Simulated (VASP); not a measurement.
**YNiC2: cell size against the level of theory**

How close do the usual functionals, with and without dispersion, come to the cell of YNiC2? The levels: LDA, PBEsol, r2SCAN, r2SCAN + rVV10, optB86b-vdW, SCAN and HSE06. The start is a computed cell from the Materials Project.

Method: LDA, DFT+U (Ni d 4 eV), spin-polarised from a ferromagnetic start (one magnetic atom a cell); plane waves and PAW (Y_sv, Ni, C), in the first sound run; inputs show where later runs differ, in VASP 6.6.1.

Experimental background.

“Charge density wave and large non-saturating magnetoresistance in YNiC2 and LuNiC2” (2019, arxiv:1905.02919) reports for YNiC2, orthorhombic CeNiC2-type, by powder XRD, LeBail refinement (arc-melted and annealed at 900 C): lattice constant a (a, Amm2 setting) 3.5733 ± 0.0001 Å [measurement temperature not stated; if room temperature, sample is below its CDW …]; lattice constant b (b, Amm2 setting) 4.5082 ± 0.0001 Å [measurement temperature not stated; if room temperature, sample is below its CDW …]; lattice constant c (c, Amm2 setting) 6.0351 ± 0.0001 Å [measurement temperature not stated; if room temperature, sample is below its CDW …].

### Step 1. The starting structure

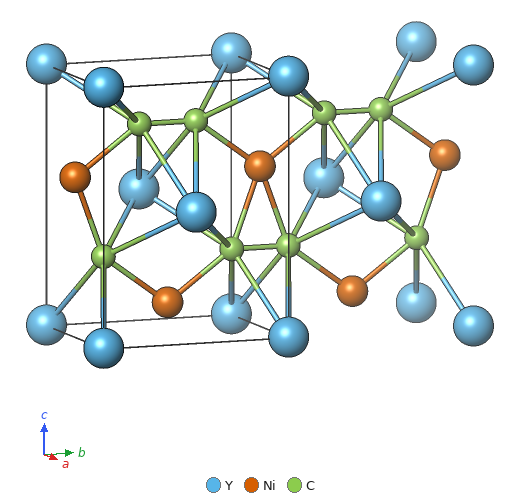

The starting structure, seen slightly off an axis (yttrium blue, nickel orange, carbon green). 1×2×1 cells are drawn. This picture shows the conventional cell, with its axes. Some periodic images of atoms are drawn too.

As a file:

```cif
data_structure
_symmetry_space_group_name_H-M 'Amm2'
_symmetry_Int_Tables_number 38
_cell_length_a 3.6105
_cell_length_b 4.4856
_cell_length_c 5.9825
_cell_angle_alpha 90.000
_cell_angle_beta 90.000
_cell_angle_gamma 90.000
_cell_volume 96.89
loop_
_atom_site_label
_atom_site_type_symbol
_atom_site_symmetry_multiplicity
_atom_site_Wyckoff_symbol
_atom_site_fract_x
_atom_site_fract_y
_atom_site_fract_z
_atom_site_occupancy
Y1 Y 2 a 0.00000 0.50000 0.50314 1
Ni1 Ni 2 b 0.50000 0.50000 0.11343 1
C1 C 4 e 0.50000 0.65262 0.80322 1
```

### Step 2. Magnetic order: ferromagnetic

The properties of a magnet depend on its order, so a few collinear patterns are compared first on the cell as listed, beginning with all moments parallel. LDA, the lowest rung, knows the local density alone. A Hubbard U penalises fractional filling of the localised shell, which semilocal functionals favour.

Input file INCAR:

```
SYSTEM = YNiC2
PREC = Accurate
ENCUT = 520
EDIFF = 1E-06
NELM = 100
ISMEAR = -1
SIGMA = 0.05
LREAL = .FALSE.
ALGO = Normal
GGA = CA
NBANDS = 23
ISPIN = 2
MAGMOM = 0 1 0 0
LDAU = .TRUE.
LDAUTYPE = 2
LDAUL = -1 2 -1
LDAUU = 0 4 0
LDAUJ = 0 0 0
LDAUPRINT = 1
LASPH = .TRUE.
LMAXMIX = 4
LORBIT = 11
LWAVE = .FALSE.
LCHARG = .FALSE.
KPAR = 8
ISIF = 2
```

Input file POSCAR:

```
YNiC2
1.0
    3.6105177600      0.0000000000      0.0000000000
    0.0000000000      2.2427958100      2.9912346600
    0.0000000000     -2.2427958100      2.9912346600
Y Ni C
1 1 2
Direct
    0.0000000000      0.0031364700      0.0031364700
    0.5000000000      0.6134320900      0.6134320900
    0.5000000000      0.4558403800      0.1505910600
    0.5000000000      0.1505910600      0.4558403800
```

Input file KPOINTS:

```
Automatic mesh
0
Gamma
6 6 6
0 0 0
```

Potentials, in the order of the species: Y_sv, Ni and C (PBE family, release 64).

Run with:

```sh
mpirun -np 8 vasp_std
```

Output:

```text
[banner, memory and clock lines left out]
running    8 mpi-ranks, on    1 nodes
 distrk:  each k-point on    1 cores,    8 groups
 distr:  one band on    1 cores,    1 groups

 POSCAR found type information on POSCAR Y NiC
 POSCAR found :  3 types and       4 ions
|                                                                             |
|           W    W    AA    RRRRR   N    N  II  N    N   GGGG   !!!           |
|           W    W   A  A   R    R  NN   N  II  NN   N  G    G  !!!           |
|           W    W  A    A  R    R  N N  N  II  N N  N  G       !!!           |
|           W WW W  AAAAAA  RRRRR   N  N N  II  N  N N  G  GGG   !            |
|           WW  WW  A    A  R   R   N   NN  II  N   NN  G    G                |
|           W    W  A    A  R    R  N    N  II  N    N   GGGG   !!!           |
|                                                                             |
|     For optimal performance we recommend to set                             |
|       NCORE = 2 up to number-of-cores-per-socket                            |
|     NCORE specifies how many cores store one orbital (NPAR=cpu/NCORE).      |
|     This setting can greatly improve the performance of VASP for DFT.       |
|     The default, NCORE=1 might be grossly inefficient on modern             |
|     multi-core architectures or massively parallel machines. Do your        |
|     Unfortunately you need to use the default for GW and RPA                |
|     calculations (for HF NCORE is supported but not extensively tested      |
|     yet).                                                                   |
|                                                                             |

|                                                                             |
|               ----> ADVICE to this user running VASP <----                  |
|                                                                             |
|     You enforced a specific xc type in the INCAR file but a different       |
|     [... a line on the potential file left out ...]
|     I HOPE YOU KNOW WHAT YOU ARE DOING!                                     |
|                                                                             |

 LDA part: xc-table for (Slater(with rela. corr.)+CA(PZ))
 , standard interpolation
 POSCAR, INCAR and KPOINTS ok, starting setup
 FFT: planning ... GRIDC
 FFT: planning ... GRID_SOFT
 FFT: planning ... GRID
 WAVECAR not read
 entering main loop
       N       E                     dE             d eps       ncg     rms          rms(c)
DAV:   1     0.169962336758E+03    0.16996E+03   -0.14213E+04  4792   0.142E+03
DAV:   2    -0.226694761934E+02   -0.19263E+03   -0.18056E+03  5218   0.325E+02
DAV:   3    -0.375445711265E+02   -0.14875E+02   -0.14498E+02  5926   0.883E+01
DAV:   4    -0.380760482460E+02   -0.53148E+00   -0.52991E+00  6536   0.150E+01
DAV:   5    -0.380889140728E+02   -0.12866E-01   -0.12859E-01  6168   0.229E+00    0.354E+01
DAV:   6    -0.396826122363E+02   -0.15937E+01   -0.10303E+02  6738   0.118E+02    0.305E+01
DAV:   7    -0.331170845420E+02    0.65655E+01   -0.25086E+01  6004   0.919E+01    0.200E+01
DAV:   8    -0.332397936226E+02   -0.12271E+00   -0.27016E+00  6023   0.930E+00    0.137E+01
DAV:   9    -0.332201481566E+02    0.19645E-01   -0.13228E+00  6705   0.157E+01    0.371E+00
DAV:  10    -0.331672666671E+02    0.52881E-01   -0.37951E-01  6024   0.923E+00    0.112E+00
DAV:  11    -0.331671162283E+02    0.15044E-03   -0.11192E-02  6933   0.975E-01    0.729E-01
DAV:  12    -0.331672053469E+02   -0.89119E-04   -0.28044E-03  7017   0.717E-01    0.174E-01
DAV:  13    -0.331671320089E+02    0.73338E-04   -0.55113E-04  6814   0.269E-01    0.144E-01
DAV:  14    -0.331671246946E+02    0.73143E-05   -0.39467E-05  7371   0.566E-02    0.622E-02
DAV:  15    -0.331671175642E+02    0.71304E-05   -0.27553E-05  7487   0.674E-02    0.125E-02
DAV:  16    -0.331671177390E+02   -0.17481E-06   -0.46055E-06  4474   0.211E-02
   1 F= -.33167118E+02 E0= -.33161536E+02  d E =-.111631E-01  mag=     0.0000
```

Wall time 23 s (8 MPI ranks of AMD EPYC 7R43, shared host); peak memory 1.8 GiB.

The logs omit lines about the potential files and the build; timing stands in the text.

From OUTCAR (step 2):

```text
ion  position               nearest neighbor table
   1  0.000  0.003  0.003-   3 2.64   4 2.64   3 2.64   4 2.64   4 2.67   3 2.67   4 2.67   3 2.67
                             2 2.95   2 2.95   2 2.95   2 2.95   2 2.95   2 2.95
   2  0.500  0.613  0.613-   4 1.93   3 1.93   3 1.98   4 1.98   1 2.95   1 2.95   1 2.95   1 2.95
                             1 2.95   1 2.95
   3  0.500  0.456  0.151-   4 1.37   2 1.93   2 1.98   1 2.64   1 2.64   1 2.67   1 2.67
   4  0.500  0.151  0.456-   3 1.37   2 1.93   2 1.98   1 2.64   1 2.64   1 2.67   1 2.67

  LATTYP: Found a base centered orthorhombic cell.
 ALAT       =     4.4855916200
 B/A-ratio  =     1.3337079759
 C/A-ratio  =     0.8049145053

 Subroutine GETGRP returns: Found  4 space group operations
 (whereof  4 operations were pure point group operations)

The static configuration has the point symmetry C_2v.

 Found     52 irreducible k-points:

   k-points           NKPTS =     52   k-points in BZ     NKDIM =     52   number of bands    NBANDS=     23

   dimension x,y,z NGX =    28 NGY =   28 NGZ =   28
   dimension x,y,z NGXF=    56 NGYF=   56 NGZF=   56

   ENCUT  =  520.0 eV  38.22 Ry    6.18 a.u.   6.71  6.95  6.95*2*pi/ulx,y,z

   NELECT =      29.0000    total number of electrons

 k-points in reciprocal lattice and weights: Automatic mesh
   0.00000000  0.00000000  0.00000000       0.005
   0.16666667  0.00000000  0.00000000       0.009
   0.33333333  0.00000000  0.00000000       0.009
   0.50000000  0.00000000  0.00000000       0.005
   0.00000000  0.16666667  0.00000000       0.019
   0.16666667  0.16666667  0.00000000       0.037
   0.33333333  0.16666667  0.00000000       0.037
   0.50000000  0.16666667  0.00000000       0.019
   0.00000000  0.33333333  0.00000000       0.019
[...]
0.33333333  0.50000000  0.50000000       0.009
   0.50000000  0.50000000  0.50000000       0.005

atom =   2  type =  2  l = 2

 onsite density matrix

spin component  1

  0.8797  0.0000  0.0000  0.0000  0.0000
  0.0000  0.7642  0.0000  0.0000  0.0000
  0.0000  0.0000  0.8914  0.0000  0.0172
  0.0000  0.0000  0.0000  0.9282  0.0000
  0.0000  0.0000  0.0172  0.0000  0.8863

spin component  2

 occupancies and eigenvectors

  o =  0.7642  v =  0.0000  1.0000  0.0000  0.0000  0.0000  0.0000  0.0000  0.0000  0.0000  0.0000      0.0000  0.0000  0.0000  0.0000  0.0000  0.0000  0.0000  0.0000  0.0000  0.0000
  o =  0.7642  v =  0.0000  0.0000  0.0000  0.0000  0.0000  0.0000  1.0000  0.0000  0.0000  0.0000      0.0000  0.0000  0.0000  0.0000  0.0000  0.0000  0.0000  0.0000  0.0000  0.0000
  o =  0.8714  v =  0.0000  0.0000 -0.6527  0.0000  0.7576  0.0000  0.0000  0.0000  0.0000  0.0000      0.0000  0.0000  0.0000  0.0000  0.0000  0.0000  0.0000  0.0000  0.0000  0.0000
  o =  0.8715  v =  0.0000  0.0000  0.0000  0.0000  0.0000  0.0000  0.0000 -0.6526  0.0000  0.7577      0.0000  0.0000  0.0000  0.0000  0.0000  0.0000  0.0000  0.0000  0.0000  0.0000
  o =  0.8797  v =  1.0000  0.0000  0.0000  0.0000  0.0000  0.0000  0.0000  0.0000  0.0000  0.0000      0.0000  0.0000  0.0000  0.0000  0.0000  0.0000  0.0000  0.0000  0.0000  0.0000
  o =  0.8797  v =  0.0000  0.0000  0.0000  0.0000  0.0000  1.0000  0.0000  0.0000  0.0000  0.0000      0.0000  0.0000  0.0000  0.0000  0.0000  0.0000  0.0000  0.0000  0.0000  0.0000
  o =  0.9062  v =  0.0000  0.0000  0.7576  0.0000  0.6527  0.0000  0.0000  0.0000  0.0000  0.0000      0.0000  0.0000  0.0000  0.0000  0.0000  0.0000  0.0000  0.0000  0.0000  0.0000
  o =  0.9063  v =  0.0000  0.0000  0.0000  0.0000  0.0000  0.0000  0.0000  0.7577  0.0000  0.6526      0.0000  0.0000  0.0000  0.0000  0.0000  0.0000  0.0000  0.0000  0.0000  0.0000
  o =  0.9282  v =  0.0000  0.0000  0.0000 -1.0000  0.0000  0.0000  0.0000  0.0000  0.0000  0.0000      0.0000  0.0000  0.0000  0.0000  0.0000  0.0000  0.0000  0.0000  0.0000  0.0000
  o =  0.9282  v =  0.0000  0.0000  0.0000  0.0000  0.0000  0.0000  0.0000  0.0000 -1.0000  0.0000      0.0000  0.0000  0.0000  0.0000  0.0000  0.0000  0.0000  0.0000  0.0000  0.0000

 average (electrostatic) potential at core
       1 -33.6650       2 -83.9531       3 -48.7189       4 -48.7189

 E-fermi :   6.4489

 spin component 1
 k-point     1 :       0.0000    0.0000    0.0000
  band No.  band energies     occupation
    ...
     10       2.6341      1.00000
     11       3.3031      1.00000
     12       3.5166      1.00000
     13       4.5246      1.00000
     14       5.0060      1.00000
     15       6.7813      0.00129
     16       6.9954      0.00002
     17       8.4008      0.00000
     18      10.0046      0.00000
     19      10.0968      0.00000
    ...

 k-point     2 :       0.1667    0.0000    0.0000
  band No.  band energies     occupation
    ...
     10       3.2050      1.00000
     11       3.2456      1.00000
     12       3.5488      1.00000
     13       4.3130      1.00000
     14       5.1336      1.00000
     15       6.6713      0.01155
     16       7.2567      0.00000
     17       7.6620      0.00000
     18       9.2416      0.00000
     19      10.7553      0.00000
    ...

 k-point     3 :       0.3333    0.0000    0.0000
  band No.  band energies     occupation
    ...
     11       3.1891      1.00000
     12       3.9879      1.00000
     13       4.0659      1.00000
     14       5.3976      1.00000
     15       6.1363      0.99808
     16       6.7014      0.00636
     17       8.0664      0.00000
     18       9.4875      0.00000
     19      11.2454      0.00000
     20      12.3427      0.00000
    ...

 k-point     4 :       0.5000    0.0000    0.0000
  band No.  band energies     occupation
    ...
     11       3.1307      1.00000
     12       4.0488      1.00000
     13       4.2092      1.00000
     14       5.5358      1.00000
     15       5.6888      1.00000
     16       6.5350      0.15155
     17       8.3078      0.00000
     18      10.1751      0.00000
     19      10.9071      0.00000
     20      12.6277      0.00000
    ...

 k-point     5 :       0.0000    0.1667    0.0000
  band No.  band energies     occupation
    ...
     10       2.7765      1.00000
     11       3.3398      1.00000
     12       3.6407      1.00000
     13       3.8446      1.00000
     14       4.8319      1.00000
     15       6.7234      0.00411
     16       7.6747      0.00000
     17       8.3048      0.00000
     18       9.9283      0.00000
     19      10.0161      0.00000
    ...

 k-point     6 :       0.1667    0.1667    0.0000
  band No.  band energies     occupation
    ...
     10       3.0647      1.00000
     11       3.3022      1.00000
     12       3.6484      1.00000
     13       3.7865      1.00000
     14       4.9561      1.00000
     15       6.7102      0.00534
     16       7.5781      0.00000
     17       7.9224      0.00000
     18       9.7437      0.00000
     19      10.5573      0.00000
    ...

  Total       -2.6938996     -3.1743234     -3.5754189      0.0000000      0.0000000      0.0000000
  in kB      -89.0947839   -104.9837415   -118.2490907      0.0000000      0.0000000      0.0000000
  external PRESSURE =    -104.1092053 kB  Pullay stress =       0.0000000 kB

  energy-cutoff  :      520.00
  volume of cell :       48.44
      direct lattice vectors                 reciprocal lattice vectors
     3.610517760  0.000000000  0.000000000     0.276968586  0.000000000  0.000000000
     0.000000000  2.242795810  2.991234660     0.000000000  0.222936033  0.167155057
     0.000000000 -2.242795810  2.991234660     0.000000000 -0.222936033  0.167155057

 POSITION                                       TOTAL-FORCE (eV/Angst)
 -----------------------------------------------------------------------------------
      0.00000      0.00000      0.01876         0.000000      0.000000     -0.004010
      1.80526      0.00000      3.66984         0.000000      0.000000     -0.146543
      1.80526      0.68461      1.81398         0.000000     -0.121816      0.075277
      1.80526     -0.68461      1.81398         0.000000      0.121816      0.075277
 -----------------------------------------------------------------------------------
    total drift:                                0.000000      0.000000     -0.000341

  FREE ENERGIE OF THE ION-ELECTRON SYSTEM (eV)
  ---------------------------------------------------
  free  energy   TOTEN  =       -33.1671177390 eV

  energy  without entropy=      -33.1559546872  energy(sigma->0) =      -33.16153621

 total charge
# of ion       s       p       d       f       tot
--------------------------------------------------
    1        2.172   6.413   1.041   0.068   9.694
    2        0.519   0.707   8.661   0.000   9.886
    3        0.853   1.588   0.000   0.000   2.442
    4        0.853   1.588   0.000   0.000   2.442
--------------------------------------------------
tot          4.398  10.296   9.702   0.068  24.464

 magnetization (x)
# of ion       s       p       d       f       tot
--------------------------------------------------
    1       -0.000   0.000   0.000   0.000   0.000
    2       -0.000  -0.000  -0.000   0.000  -0.000
    3        0.000   0.000   0.000   0.000   0.000
    4        0.000   0.000   0.000   0.000   0.000
--------------------------------------------------
tot         -0.000   0.000  -0.000   0.000  -0.000

[... 6 further parts left out ...]
```

The k-mesh is coarse for a metal. A U on the itinerant d states of such a compound is hard to justify; it moves the bands at the Fermi level. The PAW data sets were made with PBE, though LDA sets exist; this is a small mismatch. At this level the cell is under a tension of 10.4 GPa, so at these settings it is away from equilibrium.

This step gave:

```
SCF cycles              : 16
electrons               : 29
bands                   : 23
irreducible k-points    : 52
symmetry operations     : 4
free energy (TOTEN)     : -33.17 eV
energy at zero smearing : -33.16 eV
Fermi energy            : 6.449 eV
pressure                : -10.41 GPa
metallic                : yes
```

The spin moment in the PAW sphere vanishes on all atoms.

Force by atom:

```tsv
atom	x (eV/Å)	y (eV/Å)	z (eV/Å)	size
Y1	0.000	0.000	-0.004	0.004
Ni2	0.000	0.000	-0.147	0.147
C3	0.000	-0.122	0.075	0.143
C4	0.000	0.122	0.075	0.143
```

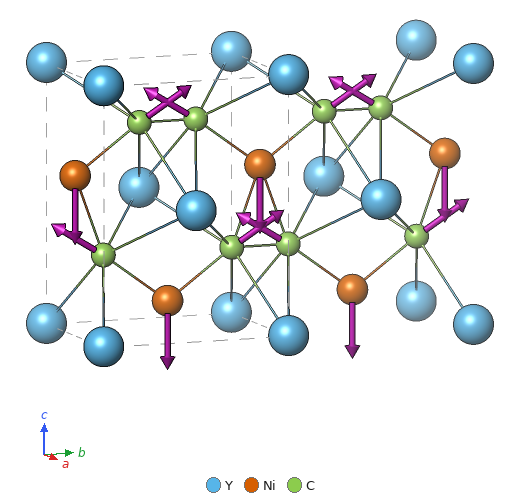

Force as arrows, the longest 0.147 eV/Å. 1×2×1 conventional cells are drawn. Some periodic images of atoms are drawn too.

The moments fall under 0.1 μB, and the mesh shows no gap.

[end of part 1 of 8]

[Lines on the potential files, build, host, timing and source positions are cut from VASP's logs without a mark.]

[Logs are printed without paths, hosts, clocks, repeated set-up lines and the standing remarks that a program may print on its own settings, such as how far it seeks lower states.]

[Hosts, paths, dates, database ids (printed as entryN), source tags and the programs' standing remarks are cut or masked in the printed files.]

[A measured line is paired with the nearest computed mode of its activity, which favours agreement.]

[In band tables of VASP the shares of atoms and orbitals are scaled to a sum of 1 inside the atoms' spheres.]
